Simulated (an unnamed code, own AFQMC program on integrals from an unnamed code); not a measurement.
**The germanium atom (triplet): AFQMC on the coupled-cluster ladder, aug-cc-pVTZ**

Aim: compute the germanium atom (triplet) with auxiliary-field quantum Monte Carlo on the same integrals as coupled cluster, and set the energies side by side.

Computed with the unnamed code, Gaussian basis, and an in-house AFQMC program on its integrals; all values are calculated. Level: aug-cc-pVTZ, frozen cores.

Plan: Full CI; PBE (unrestricted); r2SCAN (unrestricted); PBE0 (unrestricted); B3LYP (unrestricted); CCSD(T) on UHF; wB97M-V (unrestricted); B2PLYP (unrestricted); Full CI; Full CI (quintet); CCSDT(Q) on UHF; Phaseless AFQMC, CISD trial on UHF; Phaseless AFQMC, single-determinant trial on UHF; Free-projection AFQMC, CISD trial on UHF.

**1. The atom**

A free atom, in its lowest state of this spin that the program finds. No spin-orbit coupling is included. The filled d shell of Ge may be among the frozen orbitals whatever the setting's name suggests; the logs give the count.

1 atom, charge 0, spin multiplicity 3.

**2. Full CI**

in.yaml reads:

```yaml
crystal:
  periodic: [false, false, false]
  atoms:
    - {symbol: Ge, position_ang: [0.000000, 0.000000, 0.000000]}
basis:
  gaussian: {orbitals: aug-cc-pVTZ}
magnetization: {spin_polarized: false, initial_magnetization: 2}
correlation: {method: fci, electrons: outside_noble_gas}
```

The run is started by

```
dft run in.yaml --threads 1 --pin off --events-out ev --progress --plain --max-ram 24576MiB --backend cuda --devices 0, --max-vram 18GiB
```

What it wrote:

```text
Functional definition: HF
  name "HF"
  cite "Fock, Z. Phys. 61, 126 (1930) doi:10.1007/BF01340294"
  parent pbe
  exchange = exact_x
  correlation = 0
549 factors; integrals over basis functions are off by at most 4.0e-8 eV
mean field evaluation 1: about -56472.9552 eV, gradient 3.7e0 eV
mean field evaluation 2: about -56472.9553 eV, gradient 3.7e0 eV
mean field evaluation 4: about -56473.3466 eV, gradient 7.4e-1 eV
mean field evaluation 8: about -56473.3496 eV, gradient 1.9e-1 eV
mean field evaluation 16: about -56473.3373 eV, gradient 9.3e-1 eV
mean field evaluation 32: about -56473.3468 eV, gradient 3.2e-1 eV
mean field -56473.34981674 eV, -2075.3573267539 hartree, gradient 3.5e-6 eV, S^2 2.000000; 3 other end points of the search recorded, 0 dependent functions left out
mean field evaluation 64: about -56473.4539 eV, gradient 1.8e-1 eV
14 core orbitals not correlated: weight in the atoms' cores, before any rotation towards them, 1.000 or more for the frozen orbitals, at most 0.000 for the correlated occupied ones
reference -56473.34981674 eV, -2075.3573267539 hartree; 3, 1 occupied and 42, 44 virtual orbitals, 549 factors
state -56475.29561148 eV, -2075.4288333918 hartree
Total energy: -56475.29561148 eV, -2075.4288333918 hartree
```

Wall time 21 s (1 × NVIDIA H100 80GB HBM3 with 1 thread of AMD EPYC 7R13 (Zen 3), shared host); peak host memory 1.6 GiB.

From the report: 121,972 determinants, symmetry B2g.

**3. PBE (unrestricted)**

in.yaml reads:

```yaml
crystal:
  periodic: [false, false, false]
  atoms:
    - {symbol: Ge, position_ang: [0.000000, 0.000000, 0.000000]}
basis:
  gaussian: {orbitals: aug-cc-pVTZ}
magnetization: {spin_polarized: true, initial_magnetization: 2}
hamiltonian: {xc: {name: PBE}}
output: {orbitals: {seedname: orbitals}}
```

The run is started by

```
dft run in.yaml --threads 1 --pin off --events-out ev --progress --plain --max-ram 8192MiB --backend cpu
```

What it wrote:

```text
Functional definition: PBE
  name "PBE"
  cite "Perdew, Burke & Ernzerhof, Phys. Rev. Lett. 77, 3865 (1996) doi:10.1103/PhysRevLett.77.3865"
  parent pbe
  parameter kappa = 0.804
  parameter beta = 0.06672455060314922
  exchange = pbe_x(kappa = kappa, mu = beta*pi^2/3)
  correlation = pbe_c(beta = beta)
435 factors; their error is unknown
mean field evaluation 1: about -56508.1086 eV, gradient 8.0e0 eV
mean field evaluation 2: about -56508.2310 eV, gradient 6.0e0 eV
mean field evaluation 4: about -56508.2942 eV, gradient 1.2e-1 eV
mean field evaluation 8: about -56508.2871 eV, gradient 2.1e-3 eV
mean field evaluation 16: about -56508.2871 eV, gradient 2.8e-4 eV
mean field -56508.28711226 eV, -2076.6412486829 hartree, gradient 5.4e-5 eV, S^2 2.002053; 1 other end points of the search recorded, 0 dependent functions left out
reference -56508.28716284 eV, -2076.6412505415 hartree; 17, 15 occupied and 42, 44 virtual orbitals, 435 factors
Total energy: -56508.28716284 eV, -2076.6412505415 hartree
```

Run time: 1.3 s. Hardware: 1 thread of AMD EPYC 7R13 (Zen 3), shared host; peak memory 1.6 GiB.

From the report: ⟨S²⟩ of the determinant 2.002 (pure triplet: 2.00).

**4. r2SCAN (unrestricted)**

Changes to in.yaml since step 3:

```diff
@@ -7,3 +7,2 @@
 magnetization: {spin_polarized: true, initial_magnetization: 2}
-hamiltonian: {xc: {name: PBE}}
-output: {orbitals: {seedname: orbitals}}
+hamiltonian: {xc: {name: r2SCAN}}
```

Same command.

What it wrote:

```text
Functional definition: r2SCAN
  name "r2SCAN"
  cite "Furness, Kaplan, Ning, Perdew & Sun, J. Phys. Chem. Lett. 11, 8208 (2020) doi:10.1021/acs.jpclett.0c02405"
  cite "Furness, Kaplan, Ning, Perdew & Sun, J. Phys. Chem. Lett. 11, 9248 (2020) doi:10.1021/acs.jpclett.0c03077"
  parent r2scan
  parameter k0 = 0.174
  parameter k1 = 0.065
  parameter a1 = 4.9479
  exchange = r2scan_x(k0 = k0, k1 = k1, a1 = a1)
  correlation = r2scan_c
435 factors; their error is unknown
mean field evaluation 1: about -56516.3658 eV, gradient 5.5e0 eV
mean field evaluation 2: about -56516.4784 eV, gradient 3.1e0 eV
mean field evaluation 4: about -56516.4962 eV, gradient 1.7e-1 eV
mean field evaluation 8: about -56516.4915 eV, gradient 1.4e-3 eV
mean field evaluation 16: about -56516.4915 eV, gradient 1.1e-4 eV
mean field -56516.49154680 eV, -2076.9427560912 hartree, gradient 4.9e-5 eV, S^2 2.005126; 1 other end points of the search recorded, 0 dependent functions left out
reference -56516.49156243 eV, -2076.9427566655 hartree; 17, 15 occupied and 42, 44 virtual orbitals, 435 factors
Total energy: -56516.49156243 eV, -2076.9427566655 hartree
```

Run time: 2.6 s. Hardware: 1 thread of AMD EPYC 7R13 (Zen 3), shared host; peak memory 1.6 GiB.

From the report: ⟨S²⟩ of the determinant 2.005 (pure triplet: 2.00).

**5. PBE0 (unrestricted)**

Changes to in.yaml since step 4:

```diff
@@ -7,2 +7,3 @@
 magnetization: {spin_polarized: true, initial_magnetization: 2}
-hamiltonian: {xc: {name: r2SCAN}}
+hamiltonian: {xc: {name: PBE0}}
+output: {orbitals: {seedname: orbitals}}
```

The command is unchanged.

What it wrote:

```text
Functional definition: PBE0
  name "PBE0"
  cite "Adamo & Barone, J. Chem. Phys. 110, 6158 (1999) doi:10.1063/1.478522"
  cite "Perdew, Burke & Ernzerhof, Phys. Rev. Lett. 77, 3865 (1996) doi:10.1103/PhysRevLett.77.3865"
  parent pbe
  parameter a = 0.25
  parameter kappa = 0.804
  parameter beta = 0.06672455060314922
  exchange = (1 - a)*pbe_x(kappa = kappa, mu = beta*pi^2/3) + a*exact_x
  correlation = pbe_c(beta = beta)
375 factors; integrals over basis functions are off by at most 1.8e-4 eV
mean field evaluation 1: about -56509.6728 eV, gradient 4.4e0 eV
mean field evaluation 2: about -56509.7391 eV, gradient 2.2e0 eV
mean field evaluation 4: about -56509.7476 eV, gradient 5.6e-1 eV
mean field evaluation 8: about -56509.7490 eV, gradient 4.2e-3 eV
mean field -56509.74895460 eV, -2076.6949703979 hartree, gradient 2.6e-5 eV, S^2 2.003383; 0 other end points of the search recorded, 0 dependent functions left out
reference -56509.74898825 eV, -2076.6949716347 hartree; 17, 15 occupied and 42, 44 virtual orbitals, 375 factors
Total energy: -56509.74898825 eV, -2076.6949716347 hartree
```

Wall time 0.97 s (1 thread of AMD EPYC 7R13 (Zen 3), shared host); peak memory 1.6 GiB.

From the report: ⟨S²⟩ of the determinant 2.003 (pure triplet: 2.00).

**6. B3LYP (unrestricted)**

Changes to in.yaml since step 5:

```diff
@@ -7,3 +7,2 @@
 magnetization: {spin_polarized: true, initial_magnetization: 2}
-hamiltonian: {xc: {name: PBE0}}
-output: {orbitals: {seedname: orbitals}}
+hamiltonian: {xc: {name: B3LYP}}
```

Launched as before.

What it wrote, shortened:

```text
Functional definition: B3LYP
  name "B3LYP"
  cite "Stephens, Devlin, Chabalowski & Frisch, J. Phys. Chem. 98, 11623 (1994) doi:10.1021/j100096a001"
  cite "Becke, Phys. Rev. A 38, 3098 (1988) doi:10.1103/PhysRevA.38.3098"
  cite "Lee, Yang & Parr, Phys. Rev. B 37, 785 (1988) doi:10.1103/PhysRevB.37.785"
  cite "Vosko, Wilk & Nusair, Can. J. Phys. 58, 1200 (1980) doi:10.1139/p80-159"
[...]
375 factors; integrals over basis functions are off by at most 1.8e-4 eV
[...]
mean field -56518.19295396 eV, -2077.0052816510 hartree, gradient 1.6e-5 eV, S^2 2.002225; 1 other end points of the search recorded, 0 dependent functions left out
reference -56518.19313015 eV, -2077.0052881259 hartree; 17, 15 occupied and 42, 44 virtual orbitals, 375 factors
Total energy: -56518.19313015 eV, -2077.0052881259 hartree
```

It took 1.4 s on 1 thread of AMD EPYC 7R13 (Zen 3), shared host; peak memory 1.6 GiB.

From the report: ⟨S²⟩ of the determinant 2.002 (pure triplet: 2.00).

**7. CCSD(T) on UHF**

Changes to in.yaml since step 6:

```diff
@@ -7,2 +7,2 @@
 magnetization: {spin_polarized: true, initial_magnetization: 2}
-hamiltonian: {xc: {name: B3LYP}}
+correlation: {method: ccsd_t, electrons: outside_noble_gas, hamiltonian_folder: ham}
```

The run is started by

```
dft run in.yaml --threads 1 --pin off --events-out ev --progress --plain --max-ram 24576MiB --backend cuda --devices 0, --max-vram 18GiB
```

What it wrote, shortened:

```text
Functional definition: HF
  name "HF"
  cite "Fock, Z. Phys. 61, 126 (1930) doi:10.1007/BF01340294"
  parent pbe
[...]
375 factors; integrals over basis functions are off by at most 1.8e-4 eV
[...]
mean field -56473.45452960 eV, -2075.3611748803 hartree, gradient 2.0e-6 eV, S^2 2.011261; 4 other end points of the search recorded, 0 dependent functions left out
14 core orbitals not correlated: weight in the atoms' cores, before any rotation towards them, 1.000 or more for the frozen orbitals, at most 0.000 for the correlated occupied ones
reference -56473.45452960 eV, -2075.3611748803 hartree; 3, 1 occupied and 42, 44 virtual orbitals, 375 factors
second order -1.37909754 eV of doubles, -0.00000000 eV of singles
cycle   1  -1.66198975 eV  change   -2.8e-1 eV  update   4.8e-2
[...]
cycle   9  -1.78257433 eV  change   -9.8e-7 eV  update   3.5e-7
perturbative correction -0.05298897 eV, -0.0019473089 hartree
Total energy: -56475.29009290 eV, -2075.4286305874 hartree
```

Run time: 7.5 s. Hardware: 1 × NVIDIA H100 80GB HBM3 with 1 thread of AMD EPYC 7R13 (Zen 3), shared host; peak host memory 1.6 GiB.

From the report: ⟨S²⟩ of the determinant 2.011 (pure triplet: 2.00); correlation -1.8356 eV; T1 0.010; largest double amplitude 0.07.

This run also writes the integrals to the folder ham.

**8. wB97M-V (unrestricted)**

in.yaml reads:

```yaml
crystal:
  periodic: [false, false, false]
  atoms:
    - {symbol: Ge, position_ang: [0.000000, 0.000000, 0.000000]}
basis:
  gaussian: {orbitals: aug-cc-pVTZ}
magnetization: {spin_polarized: true, initial_magnetization: 2}
hamiltonian: {xc: {name: wB97M-V}}
output: {orbitals: {seedname: orbitals}}
```

The run is started by

```
dft run in.yaml --threads 1 --pin off --events-out ev --progress --plain --max-ram 8192MiB --backend cpu
```

What it wrote, shortened:

```text
Functional definition: wB97M-V
  name "wB97M-V"
  cite "Mardirossian & Head-Gordon, J. Chem. Phys. 144, 214110 (2016) doi:10.1063/1.4952647"
  cite "Becke, J. Chem. Phys. 107, 8554 (1997) doi:10.1063/1.475007"
  cite "Vydrov & Van Voorhis, J. Chem. Phys. 133, 244103 (2010) doi:10.1063/1.3521275"
  # Of w^i u^j: cxij and so on, Table III.
[...]
  gx(w, u) = 1 - cx + cx01*u + cx10*w
  gss(w, u) = css00 + css04*u^4 + css10*w + css20*w^2 + css43*w^4*u^3
  gos(w, u) = cos00 + cos10*w + (cos20 + cos21*u)*w^2 + (cos60 + cos61*u)*w^6
[...]
      + integral(e_c_pw_mod_opposite_spin*gos(b97_w_opposite, b97_u_opposite)) + vv10(b, c)
375 factors; integrals over basis functions are off by at most 1.8e-4 eV
121 factors; integrals over basis functions are off by at most 1.7e-4 eV
[...]
mean field -56513.87948420 eV, -2076.8467645611 hartree, gradient 1.7e-5 eV, S^2 2.002715; 0 other end points of the search recorded, 0 dependent functions left out
reference -56513.87953044 eV, -2076.8467662601 hartree; 17, 15 occupied and 42, 44 virtual orbitals, 375 factors
Total energy: -56513.87953044 eV, -2076.8467662601 hartree
```

Run time: 3.3 s. Hardware: 1 thread of AMD EPYC 7R13 (Zen 3), shared host; peak memory 1.6 GiB.

From the report: ⟨S²⟩ of the determinant 2.003 (pure triplet: 2.00).

**9. B2PLYP (unrestricted)**

Changes to in.yaml since step 8:

```diff
@@ -7,3 +7,3 @@
 magnetization: {spin_polarized: true, initial_magnetization: 2}
-hamiltonian: {xc: {name: wB97M-V}}
-output: {orbitals: {seedname: orbitals}}
+hamiltonian: {xc: {name: B2PLYP}}
+correlation: {electrons: outside_noble_gas}
```

Launched as before.

What it wrote, shortened:

```text
Functional definition: B2PLYP
  name "B2PLYP"
  cite "Grimme, J. Chem. Phys. 124, 034108 (2006) doi:10.1063/1.2148954"
  cite "Becke, Phys. Rev. A 38, 3098 (1988) doi:10.1103/PhysRevA.38.3098"
  cite "Lee, Yang & Parr, Phys. Rev. B 37, 785 (1988) doi:10.1103/PhysRevB.37.785"
[...]
375 factors; integrals over basis functions are off by at most 1.8e-4 eV
[...]
mean field -56505.28458695 eV, -2076.5309079128 hartree, gradient 5.2e-6 eV, S^2 2.004717; 0 other end points of the search recorded, 0 dependent functions left out
14 core orbitals not correlated: weight in the atoms' cores, before any rotation towards them, 1.000 or more for the frozen orbitals, at most 0.000 for the correlated occupied ones
reference -56505.28469291 eV, -2076.5309118070 hartree; 3, 1 occupied and 42, 44 virtual orbitals, 375 factors
second order -1.74292210 eV of doubles, -0.00000000 eV of singles
Total energy: -56505.75528188 eV, -2076.5482056325 hartree
```

It took 1.1 s on 1 thread of AMD EPYC 7R13 (Zen 3), shared host; peak memory 1.6 GiB.

From the report: ⟨S²⟩ of the determinant 2.005 (pure triplet: 2.00).

**10. Full CI**

in.yaml reads:

```yaml
hamiltonian:
  integrals:
    folder: ../ham
correlation: {method: fci}
```

The run is started by

```
dft run in.yaml --threads 1 --pin off --events-out ev --progress --plain --max-ram 24576MiB --backend cuda --devices 0, --max-vram 18GiB
```

What it wrote:

```text
Functional definition: HF
  name "HF"
  cite "Fock, Z. Phys. 61, 126 (1930) doi:10.1007/BF01340294"
  parent pbe
  exchange = exact_x
  correlation = 0
reference -56473.45452960 eV, -2075.3611748803 hartree; 3, 1 occupied and 42, 44 virtual orbitals, 375 factors
state -56475.30645967 eV, -2075.4292320551 hartree
Total energy: -56475.30645967 eV, -2075.4292320551 hartree
```

Wall time 20 s (1 × NVIDIA H100 80GB HBM3 with 1 thread of AMD EPYC 7R13 (Zen 3), shared host); peak host memory 1.6 GiB.

From the report: 79,609 determinants.

**11. Full CI (quintet)**

in.yaml reads:

```yaml
crystal:
  periodic: [false, false, false]
  atoms:
    - {symbol: Ge, position_ang: [0.000000, 0.000000, 0.000000]}
basis:
  gaussian: {orbitals: aug-cc-pVTZ}
magnetization: {spin_polarized: false, initial_magnetization: 4}
correlation: {method: fci, electrons: outside_noble_gas}
```

Launched as before.

What it wrote:

```text
Functional definition: HF
  name "HF"
  cite "Fock, Z. Phys. 61, 126 (1930) doi:10.1007/BF01340294"
  parent pbe
  exchange = exact_x
  correlation = 0
549 factors; integrals over basis functions are off by at most 4.0e-8 eV
mean field evaluation 1: about -56468.6142 eV, gradient 9.8e0 eV
mean field evaluation 2: about -56468.6142 eV, gradient 9.8e0 eV
mean field evaluation 4: about -56470.2162 eV, gradient 7.8e-1 eV
mean field evaluation 8: about -56470.2231 eV, gradient 1.4e-1 eV
mean field -56470.22323965 eV, -2075.2424271651 hartree, gradient 2.2e-6 eV, S^2 6.000000; 0 other end points of the search recorded, 0 dependent functions left out
mean field evaluation 16: about -56470.2627 eV, gradient 1.3e0 eV
14 core orbitals not correlated: weight in the atoms' cores, before any rotation towards them, 1.000 or more for the frozen orbitals, at most 0.000 for the correlated occupied ones
reference -56470.22323965 eV, -2075.2424271651 hartree; 4, 0 occupied and 41, 45 virtual orbitals, 549 factors
state -56470.91674248 eV, -2075.2679129238 hartree
Total energy: -56470.91674248 eV, -2075.2679129238 hartree
```

Run time: 17 s. Hardware: 1 × NVIDIA H100 80GB HBM3 with 1 thread of AMD EPYC 7R13 (Zen 3), shared host; peak host memory 1.6 GiB.

From the report: 18,890 determinants, symmetry Au.

**12. CCSDT(Q) on UHF**

in.yaml reads:

```yaml
crystal:
  periodic: [false, false, false]
  atoms:
    - {symbol: Ge, position_ang: [0.000000, 0.000000, 0.000000]}
basis:
  gaussian: {orbitals: aug-cc-pVTZ}
magnetization: {spin_polarized: true, initial_magnetization: 2}
correlation: {method: ccsdt_q, electrons: outside_noble_gas}
```

The command is unchanged.

What it wrote, shortened:

```text
Functional definition: HF
  name "HF"
  cite "Fock, Z. Phys. 61, 126 (1930) doi:10.1007/BF01340294"
  parent pbe
[...]
549 factors; integrals over basis functions are off by at most 4.0e-8 eV
[...]
mean field -56473.45452964 eV, -2075.3611748821 hartree, gradient 2.2e-6 eV, S^2 2.011261; 4 other end points of the search recorded, 0 dependent functions left out
14 core orbitals not correlated: weight in the atoms' cores, before any rotation towards them, 1.000 or more for the frozen orbitals, at most 0.000 for the correlated occupied ones
reference -56473.45452964 eV, -2075.3611748821 hartree; 3, 1 occupied and 42, 44 virtual orbitals, 549 factors
second order -1.37909812 eV of doubles, -0.00000000 eV of singles
cycle   1  -1.66198947 eV  change   -2.8e-1 eV  update   5.2e-2
[...]
cycle  12  -1.85055986 eV  change    1.3e-7 eV  update   1.8e-7
perturbative correction -0.00110329 eV, -0.0000405452 hartree
Total energy: -56475.30619280 eV, -2075.4292222479 hartree
```

Run time: 5.5 s. Hardware: 1 × NVIDIA H100 80GB HBM3 with 1 thread of AMD EPYC 7R13 (Zen 3), shared host; peak host memory 1.6 GiB.

From the report: ⟨S²⟩ of the determinant 2.011 (pure triplet: 2.00); correlation -1.8517 eV; T1 0.009; largest double amplitude 0.07.

**13. Phaseless AFQMC, CISD trial on UHF**

It reads the integrals that the CCSD(T) run on this determinant wrote.

The run is started by

```
afqmc ham --method phaseless --trial cisd --walkers 4000 --populations 20 --least-time 60 --time-step 0.005 --steps-per-block 50 --equilibration-blocks 28 --max-blocks 4000 --target-error 7e-05 --factor-cut 1e-05 --start spin_pure --seed 5259 --release-times 0.24,0.5,1,1.5 --release-step 0.02 --release-every 3 --taylor-order 6
```

What it wrote:

```text
orbitals 45  electrons 3 1  factors 310 of 375
reference energy -2075.36117488 Eh
CCSD correlation -0.06550840 Eh in 9 cycles, weight of the determinant in the CISD state 0.9435
energy of the start -2075.426636 Eh
 block  time / (1/Eh)  mean weight  energy / Eh
     1     0.250  1.0000  -2075.426750
     2     0.500  0.9999  -2075.427063
     3     0.750  1.0000  -2075.427417
     4     1.000  1.0001  -2075.427717
     5     1.250  1.0000  -2075.427952
     6     1.500  0.9998  -2075.428196
     7     1.750  1.0000  -2075.428428
     8     2.000  1.0000  -2075.428620
     9     2.250  1.0000  -2075.428641
    10     2.500  0.9999  -2075.428680
    11     2.750  1.0000  -2075.428691
    12     3.000  0.9999  -2075.428806
    13     3.250  1.0000  -2075.428947
    14     3.500  1.0000  -2075.428977
    15     3.750  0.9999  -2075.429049
    16     4.000  1.0000  -2075.428977
    17     4.250  1.0001  -2075.429000
    18     4.500  1.0001  -2075.429032
    19     4.750  0.9999  -2075.428946
    20     5.000  1.0000  -2075.429028
    21     5.250  1.0000  -2075.429043
    22     5.500  1.0001  -2075.429048
    23     5.750  1.0000  -2075.429288
    24     6.000  1.0000  -2075.429180
    25     6.250  1.0000  -2075.429224
    26     6.500  0.9998  -2075.429082
    27     6.750  1.0000  -2075.429053
    28     7.000  1.0000  -2075.429069
    29     7.250  1.0000  -2075.429069
    30     7.500  0.9999  -2075.429080
    31     7.750  0.9999  -2075.429073
    32     8.000  1.0000  -2075.429060
    33     8.250  1.0000  -2075.428952
    34     8.500  1.0000  -2075.428941
    35     8.750  0.9999  -2075.428973
    36     9.000  0.9999  -2075.428967
    37     9.250  1.0000  -2075.428971
    38     9.500  1.0000  -2075.428953
    39     9.750  1.0000  -2075.428726
    40    10.000  1.0000  -2075.428965
    41    10.250  1.0000  -2075.429058
    42    10.500  1.0001  -2075.428984
    43    10.750  0.9999  -2075.429143
    44    11.000  0.9998  -2075.429106
    45    11.250  1.0001  -2075.429131
    46    11.500  0.9999  -2075.429054
    47    11.750  1.0000  -2075.429022
    48    12.000  1.0001  -2075.428965
    49    12.250  1.0001  -2075.429019
    50    12.500  0.9999  -2075.429075
    51    12.750  1.0001  -2075.429070
    52    13.000  1.0001  -2075.429134
    53    13.250  1.0001  -2075.429219
    54    13.500  0.9999  -2075.429215
    55    13.750  0.9998  -2075.429282
    56    14.000  0.9997  -2075.428656
    57    14.250  1.0000  -2075.429268
    58    14.500  1.0000  -2075.429107
    59    14.750  1.0002  -2075.429047
    60    15.000  0.9999  -2075.428942
    61    15.250  1.0000  -2075.429067
    62    15.500  1.0000  -2075.428957
    63    15.750  0.9997  -2075.429025
    64    16.000  1.0002  -2075.429068
    65    16.250  1.0000  -2075.428924
    66    16.500  1.0001  -2075.428871
    67    16.750  1.0001  -2075.428927
    68    17.000  1.0001  -2075.428919
    69    17.250  0.9999  -2075.428891
    70    17.500  1.0001  -2075.428910
    71    17.750  1.0000  -2075.428992
    72    18.000  1.0001  -2075.428999
    73    18.250  0.9999  -2075.429069
    74    18.500  1.0001  -2075.428945
    75    18.750  1.0003  -2075.429114
    76    19.000  0.9999  -2075.428989
    77    19.250  1.0000  -2075.429141
    78    19.500  1.0001  -2075.429123
error from the spread of 20 populations
released: time / (1/Eh)  energy / Eh  error  mean overlap
  0.24  -2075.429091  0.000028  0.9987
  0.50  -2075.429173  0.000070  1.0002
  1.00  -2075.429234  0.000074  0.9987
  1.50  -2075.429176  0.000022  0.9992
energy -2075.429023 +/- 0.000034 Eh
```

Energy -56475.3008 ± 0.0009 eV. Caveats: constraint bias not in the error.

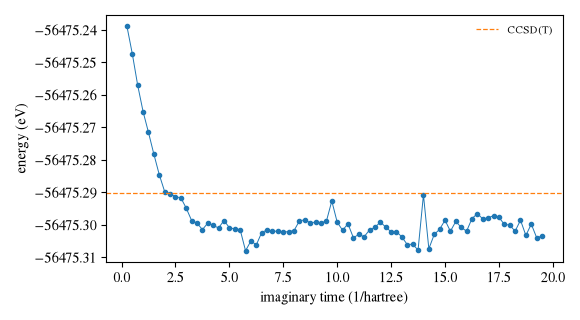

Block energies along the walk.

[end of part 1 of 2]
